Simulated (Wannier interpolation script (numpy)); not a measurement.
# Ni: anomalous Hall effect against filling

Nickel (Ni), cubic, space group Fm3̄m (No. 225), with a = 3.524 Å. The ferromagnetic state has a spin moment of 0.67 μB an atom. Bands with spin–orbit coupling from PBE in Quantum ESPRESSO were turned into Wannier functions on 7 × 7 × 7 k-points and interpolated to 154 × 154 × 154 for the sum, with Fermi occupations at 100 K. Moments lie along a body diagonal of the cube. Positive values count along the magnetisation (the majority spins point the other way).

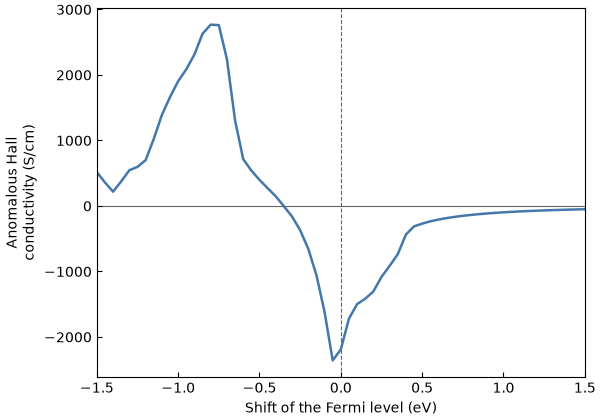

The anomalous Hall conductivity of the neutral crystal, at zero shift, is −2190 S/cm. A shift by up to 0.1 eV either way takes it anywhere between −2360 and −1500 S/cm. The sign changes at about −0.35 eV. The curve lies farthest from zero at −0.80 eV, with 2770 S/cm. Other potentials or Wannier functions can move such values by a tenth or more. Small kinks in the curve can come from the finite mesh. About −650 S/cm is measured for bulk nickel, as quoted by X. Wang and co-workers, arXiv:0708.0858 (2007), who compute −2203 S/cm with moments along a body diagonal. The value here has the measured sign and is 3.4 times the measured size. Part of the excess is put down to the functional, which splits nickel's spin bands too far. The bands are held fixed while the Fermi level moves. This is the intrinsic part alone; skew scattering and side jump are left out.

The value at the Fermi level (S/cm) on finer and finer k meshes:

| mesh | at 0 K | at 100 K |
| --- | --- | --- |
| 49 × 49 × 49 | −2305 | −2249 |
| 105 × 105 × 105 | −2276 | −2194 |
| 154 × 154 × 154 | −2192 | −2190 |

Measured cost of this study's runs, whether or not they are used above (PBE, spin-orbit, Ni, 1 atom, cutoff 1129.3 eV), on shared hosts:

| program | run | k-mesh | hardware | wall time |
| --- | --- | --- | --- | --- |
| Quantum ESPRESSO's pw.x | SCF | 10×10×10 | 4 MPI ranks of Intel Xeon Platinum 8488C (Sapphire Rapids) | 22 s |
| Quantum ESPRESSO's pw.x | states at fixed density | 7×7×7 | 4 MPI ranks of Intel Xeon Platinum 8488C (Sapphire Rapids) | 59 s |
| Wannier interpolation script | sums over meshes up to 154×154×154 | 7×7×7 | 4 threads of Intel Xeon Platinum 8488C (Sapphire Rapids) | 1.9 min |

Each time is that of one step. Some steps read the files of earlier runs, which need not all be listed here.
